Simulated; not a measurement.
# The vacancy V_Be (site 1) in Be3N2 (P6_3/mmc) at charge −1, part 2 of 2

One charge state (−1) of a vacancy in Be3N2 (P6_3/mmc), run in a cell of 120 host atoms with 1 Be taken out.

Plane-wave PAW DFT, PBEsol; relaxation and single points of a defect supercell at fixed charge in a uniform background.

So far: Starting point; Geometry, PBEsol.

**2. Geometry, PBEsol (continued)**

Level of this step: plane-wave PAW DFT, PBEsol; relaxation of all atoms of a defect supercell at fixed charge in a uniform background.

Relaxation path:

```csv
step,energy less that of the first step (eV),largest force component (eV/Å)
1,0.0000,2.5158
2,-2.5103,1.0555
3,-3.6684,0.4639
4,-3.7637,0.4963
5,-3.8154,0.3488
6,-3.8374,0.3311
7,-3.8365,0.3442
8,-3.8452,0.0966
9,-3.8468,0.0271
10,-3.8470,0.0093
```

Relaxation step 7 was tried and not accepted.

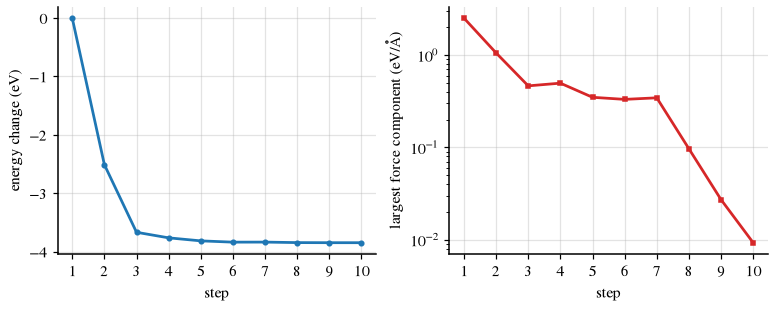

Energy and largest force along the relaxation.

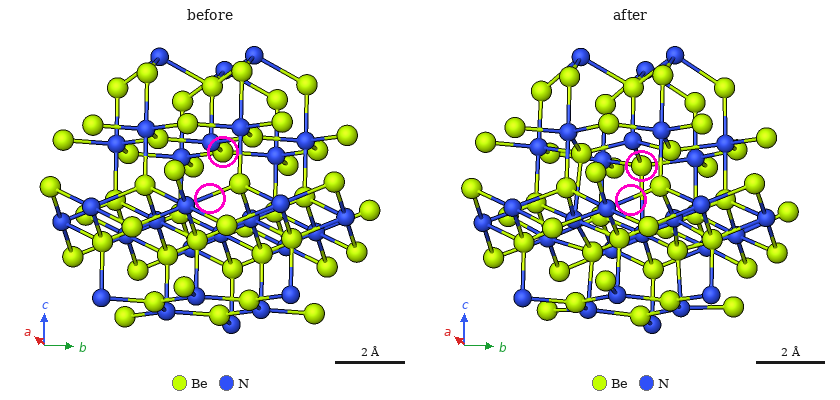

Before and after: the atoms that start within 5 Å of the centre. Be48, which moves most, is ringed if it is among them. A ring with no atom in it marks the empty centre.

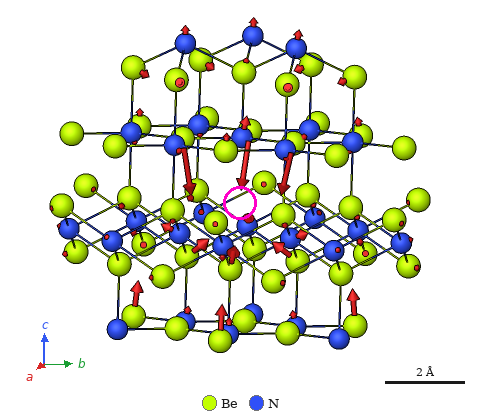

Displacements in the relaxation from the typed sites near the centre, exaggerated, the mean shift taken out; the longest in the cell stands for 0.39 Å. A ring marks the centre wherever it is empty.

The atoms that moved most (Å, from the sites as typed, ahead of the random displacement, the mean shift of all atoms taken out):

```csv
atom,dx,dy,dz,length
Be48,0.094,0.013,-0.376,0.388
Be105,-0.094,0.013,-0.374,0.386
Be106,0.000,-0.084,-0.339,0.350
Be73,0.022,-0.011,0.213,0.215
Be14,0.000,0.025,0.205,0.207
Be104,-0.022,-0.011,0.205,0.206
Be99,0.139,-0.079,0.112,0.196
Be100,-0.138,-0.077,0.113,0.195
```

The largest force component ends at 0.0093 eV/Å, within the tolerance of 0.02 eV/Å. The energy fell by 3.85 eV, counted from the randomly displaced start.

The atoms nearest to the centre after the run:

```csv
atom,distance (Å)
N117,1.776
N54,1.875
N111,1.879
N112,1.888
Be48,2.017
Be105,2.022
Be99,2.039
Be100,2.042
Be106,2.044
Be42,2.052
```

**3. Levels and charges at this geometry**

Defect states can disperse in a cell of this size, so the energy is taken again at a 2×2×2 shifted mesh, on the relaxed structure. This run also reports how far each state near the gap is spread, and the spin density at the nuclei.

The sampling is now a 2×2×2 shifted mesh.

The input, qm1_M1.point/input.yaml:

```yaml
crystal:
  checkpoint: "../qm1_M1.relax.run"
  host: checkpoint
total_charge: -1
basis:
  ecutwfc: 420
  xc_grid: 2
hamiltonian:
  xc: pbesol
kpoints:
  mp_grid: { grid: [2, 2, 2], shift: [0.5, 0.5, 0.5] }
magnetization:
  spin_polarized: true
  initial_magnetization: 1
  spin_locking: { lock_magnetization: hard }
scf:
  occupations: { method: fermi_dirac, width: 0.01 }
  max_iter: 60
output:
  forces: true
  eigenvalues: true
  charged_corrections:
    epsilon: [4.54, 4.54, 5.47]
    static_epsilon: [11.71, 11.71, 32.82]
    defect_position: [0.5, 0.666667, 0.578247]
  eigenstates: { localisation: true }
  populations: true
  efg: {}
checkpoint:
  read: "../qm1_M1.relax.run"
  write: "../qm1_M1.point.run"
  compress: false
  write_wavefunctions: false
  write_every: 100000
```

Launch:

```
dft run input.yaml --threads 4 --pin off --max-ram 7536MiB --backend cpu --events-out ev --progress --plain --runs-dir out
```

Numbers of over 12 decimals in the logs are rounded to 6 here.

The program printed:

```text
[...]
crystal.checkpoint: the structure is that of <dir>, a `relax` run, at its step 10: its result, under pbesol at a charge of -1 e; 119 atoms read, 0 with a starting moment; crystal.structure_sha256 for this input is
[...]
Crystal: 119 atoms, lattice volume = 812.349 Å³
Basis set: ecut = 420 eV, 15933 PW (Γ), exchange–correlation on 144×144×144 points (8 copies of the dense FFT grid, shifted against one another)
Bands: 311, of which v1, the nominal top of the filled ones, is band 192 counted from 1 (191 counted from 0)
Symmetry: 1 space group operations
[...]
k-points: 4 of 8 (time reversal used)
[...]
Stability of the state it starts from, as read at its close in the collinear treatment: not read negative (Ritz values of 1 − χ₀K, real part plus size of imaginary part, from 1.2 to 3.8, by its mixing steps under no symmetry); [...]
Starting moments: Σ|m| = 1 μB on 119 of 119 sites; this step starts from the density that it was given
[...]
iter 1 solved again at ethr=4.16e-6 eV; its pass at ethr=3.10e-3 eV (dr2=1.59e-2 eV) is discarded
[...]
SCF iter   8: F=-24703.698036 eV  HF=-24703.698036 eV  |F-HF|=1.49e-10  |Δ(HF+E_count)|=   1.62e-9  Δρ=2.76e-7 (↑2.45e-7 ↓2.76e-7)  dr2=8.11e-10  dr2_m=2.74e-10  M=1.000 μB ∫|m|=1.084 μB  ethr=5.40e-12  ⟨swp⟩=2.0  Hψ=4054  notcnv=0
SCF 1 converged in 8 iterations: F = -24703.698036 eV  dr2 = 8.11e-10
[...]
SCF converged after 8 iterations
[...]
Magnetization: 1.0000 μB (192.0000 up, 191.0000 down)
Absolute magnetization: 1.0851 μB (∫|ρ↑−ρ↓|, with the PAW one-centre terms)
[...]
Per-site moments (μB) at R_I (Å): [(-1.8284863719060273e-5, 0.689252), (-1.778891471808691e-5, 0.689278), (-2.2045976881803426e-5, 0.689164), [... 116 left out ...]
Free energy (F): -24703.698036 eV
[...]
Internal energy: -24703.692131 eV  (E = F + TS)
E sigma→0 (E₀):  -24703.695083 eV
Entropy (-TS):   -0.005905 eV (-0.050 meV/atom)
Fermi energy:    7.796842 (↑ 9.737209, ↓ 7.796651) eV
[...]
--- Forces (eV/Å), atoms counted from 1 ---
  atom   1  Be    -0.00294058     0.00793532    -0.00723196
  atom   2  Be     0.00199650     0.00880577    -0.00722012
  [... 39 atoms left out ...]
  atom  42  Be    -0.00146220     0.02215440     0.01766187
  [... 5 atoms left out ...]
  atom  48  Be     0.01781420     0.14750464     0.04057758
  [... 5 atoms left out ...]
  atom  54  N      0.00949582    -0.01829481    -0.02064253
  [... 44 atoms left out ...]
  atom  99  Be     0.00293404     0.00681911     0.00909190
  atom 100  Be    -0.00537173     0.00661581     0.00888148
  [... 4 atoms left out ...]
  atom 105  Be    -0.02217083     0.14525902     0.04550413
  atom 106  Be    -0.00536655     0.03833628     0.01084646
  [... 4 atoms left out ...]
  atom 111  N     -0.00839976    -0.01739882    -0.02279067
  atom 112  N      0.00102457    -0.00005917    -0.01707778
  [... 4 atoms left out ...]
  atom 117  N      0.00094594    -0.15204879    -0.01016775
  [... 2 atoms left out ...]
  max |Σ_I F_I| component: 5.18e-6 eV/Å
--- PAW observables at the nuclei: V_zz in 10²¹ V/m², potentials from the cell's mean, atoms counted from 1 ---
  [... 82 lines on atoms farther from the defect left out ...]
  atom  42  Be V_zz =    +0.406426   η = 0.3360   by run symmetry: allowed
            electrostatic potential = -243.627165 V   contact ρ = 235.633244 e/Å³   contact ρ_s (e/Å³): all electrons -0.003245, valence -0.002745
  [... 10 lines on atoms farther from the defect left out ...]
  atom  48  Be V_zz =    +0.702737   η = 0.5026   by run symmetry: allowed
[...]
atom  54  N  V_zz =    -1.298638   η = 0.3277   by run symmetry: allowed
[...]
atom  99  Be V_zz =    +0.428568   η = 0.2645   by run symmetry: allowed
[...]
atom 100  Be V_zz =    +0.424933   η = 0.2658   by run symmetry: allowed
[...]
atom 105  Be V_zz =    +0.710935   η = 0.5110   by run symmetry: allowed
[...]
atom 106  Be V_zz =    +0.854671   η = 0.7285   by run symmetry: allowed
[...]
atom 111  N  V_zz =    -1.300389   η = 0.3262   by run symmetry: allowed
[...]
atom 112  N  V_zz =    -1.436463   η = 0.3196   by run symmetry: allowed
[...]
atom 117  N  V_zz =    +3.400423   η = 0.3428   by run symmetry: allowed
[...]
F Makov-Payne    = n/a  (the rows are of the electrons' constant alone; dft place-levels tells what screens the charge)
[...]
--- Band table (eV; the first three rows and the last of 8) ---
[...]
[... further k-points left out ...]
--- Löwdin populations: 119 sites ---
  site symbol       q [e]    m [muB]
     0     Be      0.5224    -0.0002
     1     Be      0.5224    -0.0002
  [... 39 atoms left out ...]
    41     Be      0.5230    -0.0004
  [... 5 atoms left out ...]
    47     Be      0.5127    -0.0023
  [... 5 atoms left out ...]
    53      N      6.7954     0.0157
  [... 44 atoms left out ...]
    98     Be      0.5229    -0.0003
    99     Be      0.5230    -0.0003
  [... 4 atoms left out ...]
   104     Be      0.5128    -0.0024
   105     Be      0.5109    -0.0029
  [... 4 atoms left out ...]
   110      N      6.7952     0.0155
   111      N      6.7987     0.0118
  [... 4 atoms left out ...]
   116      N      6.7491     0.2563
  [... 2 atoms left out ...]
  spilling = 0.048757 (of n_electrons = 383.000000)
```

Wall time 4.5 min (4 threads of Arm Neoverse V1, shared host); peak memory 5.2 GiB.

Under PBEsol at a 2×2×2 shifted mesh the largest force component on this structure is 0.15 eV/Å, so it isn't at rest in these settings.

States next to the filling edge at the first k-point, on the run's own zero (eigenstates.tsv). The participation number counts the atoms that a state is spread over, of 119; bands count from 0.

```csv
spin,band,energy (eV),occupation,participation,largest share on,share
down,185,7.111,1.00,62.4,N26,0.03
down,186,7.217,1.00,49.2,N117,0.08
down,187,7.291,1.00,58.0,N114,0.04
down,188,7.420,1.00,43.5,N117,0.08
down,189,7.431,1.00,25.9,N117,0.15
down,190,7.484,1.00,20.6,N117,0.18
down,191,7.821,0.08,16.6,N117,0.20
down,192,12.163,0.00,96.7,Be107,0.02
down,193,12.245,0.00,82.8,Be46,0.03
down,194,12.269,0.00,75.2,Be75,0.03
down,195,12.792,0.00,86.9,Be17,0.03
up,186,7.183,1.00,51.4,N117,0.07
up,187,7.256,1.00,57.6,N114,0.04
up,188,7.326,1.00,43.6,N117,0.08
up,189,7.386,1.00,33.2,N117,0.12
up,190,7.421,1.00,27.8,N117,0.15
up,191,7.655,1.00,43.7,N117,0.09
up,192,12.160,0.00,96.7,Be107,0.02
up,193,12.242,0.00,82.9,Be46,0.03
up,194,12.265,0.00,75.3,Be75,0.03
up,195,12.788,0.00,87.0,Be17,0.03
up,196,12.820,0.00,75.7,Be18,0.03
```

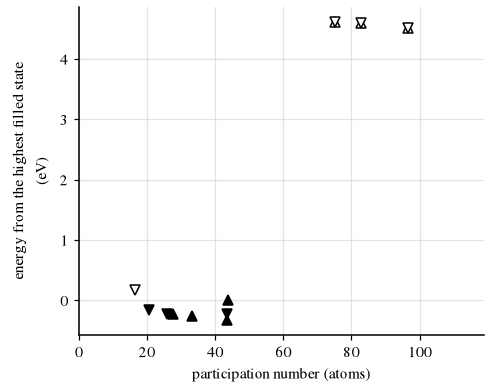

States next to the filling edge at the first k-point: energy against spread. Filled marks are occupied, open marks empty; triangles up and down are the spins.

Löwdin populations of the atoms near the centre, and their excess over far atoms of the same element, which can also hold differences between inequivalent host sites (the log counts sites from 0):

```csv
atom,distance from the centre (Å),electrons,excess
N117,1.78,6.749,-0.077
N54,1.88,6.795,-0.031
N111,1.88,6.795,-0.031
N112,1.89,6.799,-0.028
Be48,2.02,0.513,-0.008
Be105,2.02,0.513,-0.008
Be99,2.04,0.523,0.002
Be100,2.04,0.523,0.002
```

The largest moments in the atoms' spheres: N117 0.14, N118 0.05, N60 0.05, N119 0.04, N89 0.04, N59 0.02 μB.

Contact couplings A = (2/3) μ0 ge μB gN μN ρs / (2S h), for each element's most abundant magnetic isotope:

```csv
atom,isotope,distance from the centre (Å),contact spin density (e/Å³),A (MHz)
N117,14N,1.78,0.0558,2.7
Be106,9Be,2.04,-0.0237,2.2
N118,14N,3.25,0.0382,1.8
N60,14N,3.25,0.0378,1.8
Be96,9Be,3.38,-0.0172,1.6
N119,14N,3.27,0.0262,1.3
N89,14N,3.27,0.0257,1.2
Be107,9Be,3.69,-0.0104,1.0
Be76,9Be,3.69,-0.0104,1.0
Be17,9Be,3.71,-0.00674,0.6
```

From the caveats of place-levels on the PBEsol run of this state at a 2×2×2 shifted mesh, each cut to its opening words:

- charge −1 (1 μB): how wide its charge is, is not read beside other atoms or cores, and a band state would take no correction
- charge −1 (1 μB): its displacements don't fall off away from the defect: farther atoms stand 0.031 Å off the host's places

**4. Results**

| Property | Result |
| --- | --- |
| charge | −1 |
| total moment | 1.00 μB, locked in the input |
| energy gained in the first finished relaxation of this state as set up | 3.85 eV, from the randomly displaced start |
| largest displacement from the ideal sites | 0.39 Å |
| atoms nearest to the centre | N 1.78, N 1.88, N 1.88, N 1.89, Be 2.02, Be 2.02, Be 2.04, Be 2.04, Be 2.04, Be 2.05 Å |
| states at the filling edge | filled in part |
| largest moment in an atom's sphere | 0.14 μB on N117 |

In words: At charge −1 the cell relaxes by 3.85 eV from its start (a figure that depends in part on that start) in its first finished relaxation; after the last one (PBEsol) atoms stand up to 0.39 Å from the ideal sites. place-levels (PBEsol) holds charge −1 at 1 μB, and puts (0/−1) at -0.01 eV (no change of the lowest state) and (−1/−2) at 0.24 eV above the valence top, with a gap of 3.25 eV. The energy fell by 3.847 eV from the randomly displaced start; against the sites as typed, Be48 ends farthest off, by 0.39 Å, once the mean shift is taken out. Against a neutral run at the same places, place-levels reads the difference in charge as wide (3.86 Å where it is widest against the cell, wide from 1.47 Å); the carrier so read can be that of either run. Under PBEsol at a 2×2×2 shifted mesh, some levels at the filling edge are filled in part, under a smearing of 0.01 eV. Under PBEsol the spin or a carrier reads as spread out; as far as it is, those hyperfine couplings shrink as the cell grows and aren't those of a centre alone. Limits: PBEsol makes the gap too small and tends to spread out bound carriers; force components of up to 0.15 eV/Å remain in a run at the final settings.

[Logs are printed without paths, hosts, clocks, repeated set-up lines and the standing remarks that a program may print on its own settings, such as how far it seeks lower states.]

[Hosts, paths, dates, database ids (printed as entryN), source tags and the programs' standing remarks are cut or masked in the printed files.]

[A defect's name tells the site on which it was built; relaxed atoms can leave that site.]

[For some hosts the program warned that the k-mesh of the response run may be too coarse for force constants and the static dielectric constant; such warnings are not shown here.]
